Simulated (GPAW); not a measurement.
# Bands of CaS along high-symmetry lines

Oldhamite (CaS) in the cubic space group Fm3̄m, a = 5.686 Å. The plot shows bands computed with LDA in GPAW (a plane-wave cutoff of 450 eV). Dots are the computed points. Zero is the top of the valence band.

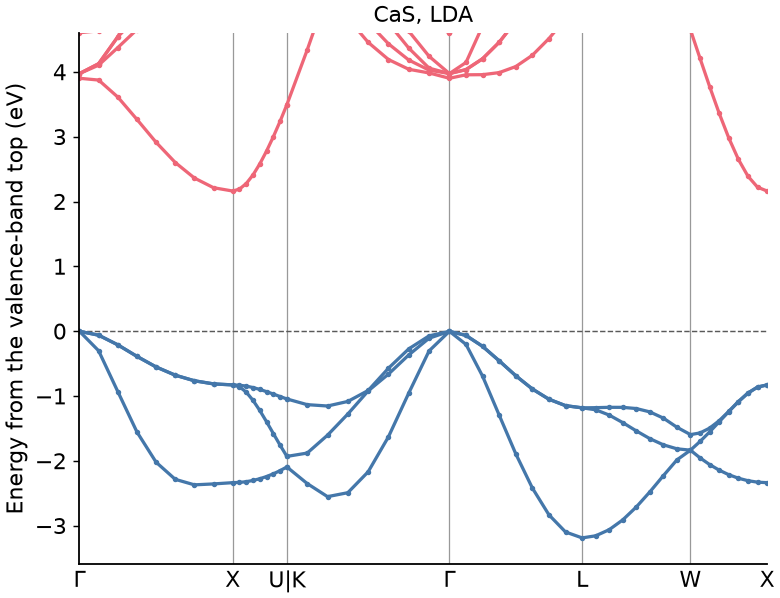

On the lines shown, the highest filled state is at Γ, the lowest empty one at X. That makes an indirect gap of 2.16 eV. Vertical transitions start at 2.99 eV, at X. The top valence bands (3 of them) reach down to −3.2 eV. LDA as a rule gives too small a gap, so the measured one is probably larger.

```
point  highest filled (eV)  lowest empty (eV)  difference (eV)
    Γ                 0.00               3.90             3.90
    X                −0.83               2.16             2.99
    U                −1.04               3.50             4.54
    K                −1.04               3.50             4.54
    L                −1.18               5.01             6.19
    W                −1.59               4.65             6.24
```

Some of these levels lie outside the frame of the plot.

Measured cost of this study's runs, whether or not they are used above (GPAW, LDA, CaS, 2 atoms, cutoff 450 eV), all on 4 MPI ranks of Arm Neoverse V1, shared host:

| run | k-mesh | wall time |
| --- | --- | --- |
| SCF | 8×8×8 | 4.7 s |
| bands | – | 5.2 s |

Each time is that of one step. Some steps read the files of earlier runs, which need not all be listed here.
